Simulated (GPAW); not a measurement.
Two runs for the K K edge of atom 1 in K2S (Cmcm). Run A: GPAW, RPBE, full core hole (charged cell), 18-atom cell with 8.3 Å between holes, 3×3×3 k points, dipole transitions, Gaussian full width 0.9 eV up to 4 eV, rising linearly to 3.5 eV at 25 eV. Run B differs in one choice.

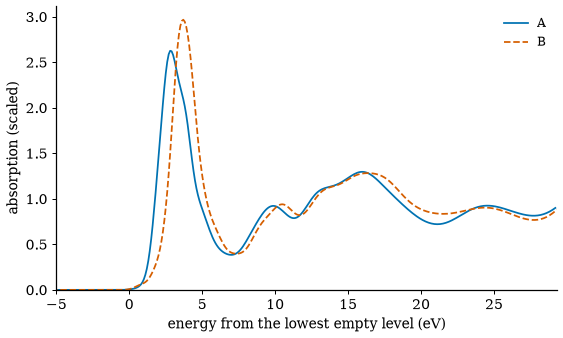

Energy from the lowest empty level; intensity scaled to a mean of 1 over the first 20 eV.

**Question.** What was changed?
a) the size of the supercell
b) the broadening
c) the volume of the cell
d) the plane-wave cutoff

(a): run B changes the supercell atoms from 18 to 6, and the k mesh follows the cell. The scaled spectrum changes by 32 % r.m.s. A shift of +0.8 eV leaves 10 %. The highest intensity below 24 eV goes from 2.8 eV (2.63) to 3.7 eV (2.97). Other settings could leave a like mark; this is the one that was changed.

Wall times of the underlying runs (GPAW, RPBE, K2S, cutoff 430 eV), all on 4 MPI ranks of Arm Neoverse V2, shared host:

| run | atoms | k-mesh | spectrum's k-mesh | empty bands | core hole | wall time |
| --- | --- | --- | --- | --- | --- | --- |
| SCF | 6 | 6×6×4 | – | – | – | 19 s |
| core-level spectrum | 18 | 3×3×3 | 3×3×3 | 262 | FCH | 10 min |
| core-level spectrum | 6 | 4×4×3 | 5×5×4 | 90 | FCH | 64 s |

[Hosts, paths, dates, database ids (printed as entryN), source tags and the programs' standing remarks are cut or masked in the printed files.]

[Lists of maxima count a maximum above −3 eV only where it reaches 4 % of the highest in the window and stands out from its surroundings by 2 % of it (1.5 % where it reaches 55 %); shoulders and weaker maxima are passed over, and of the rest the first, up to two pre-edge ones and the few strongest are named.]
